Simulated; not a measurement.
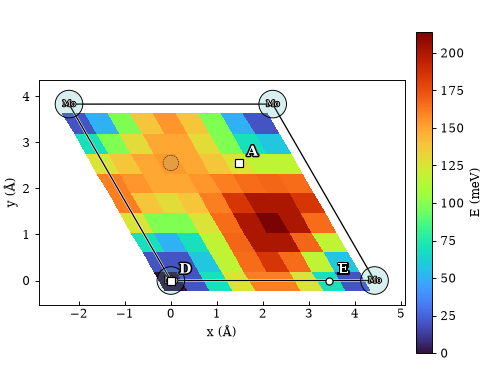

F on a Mo(111) slab cut from the Im-3m phase, its upper half relaxed before the scan (6 atoms of substrate and one adsorbate in a 1 × 1 cell). F is moved over the surface cell at a fixed height above a rigid substrate; the origin of the map has the adsorbate above Mo6; the height is held at 3.40 Å. Places are given modulo a cell vector. The map is drawn in real space over the plane of the surface. The scan uses a 9 × 9 grid; 19 points were computed and 62 follow by symmetry. Energies: meV, counted from the lowest grid point. The runs have no spin polarisation, so an open-shell adsorbate far from the surface lies too high. With one adsorbate in each 1 × 1 cell, its nearest image is 4.4 Å away, so neighbouring adsorbates interact. At a fixed height the lowest place need not be the adsorption site. Method: DFT PBE+D3(BJ), scalar-relativistic, plane waves, PAW. Settings: cutoff 420 eV, k-mesh 6×6×1, gaussian smearing 0.1 eV, no spin polarisation.

Drawn: one coloured cell a grid point, labelled circles for the atoms of the top layer and small ones for the second layer, the outline of one cell of the plane, lettered points.

What kind of point is each of A, D, E: minimum, saddle, maximum or slope?

A: on a slope; D: minimum; E: on a slope. (In these two coordinates alone; a stationary point may lie a little off the grid point.)

Rank the lettered points by energy, lowest first.

D (0 meV), E (69 meV), A (125 meV).

PAW datasets: the set soft_1.

Run time: the run behind this (7 atoms in its input) needed 9.5 min (wall time) on one thread of Intel Xeon 6975P-C (Granite Rapids). The command was `dft run input.yaml --threads 1 --pin off --max-ram 3072MiB --backend cpu --events-out ev --progress --plain --runs-dir out`. The host was shared, and the program was a development build.
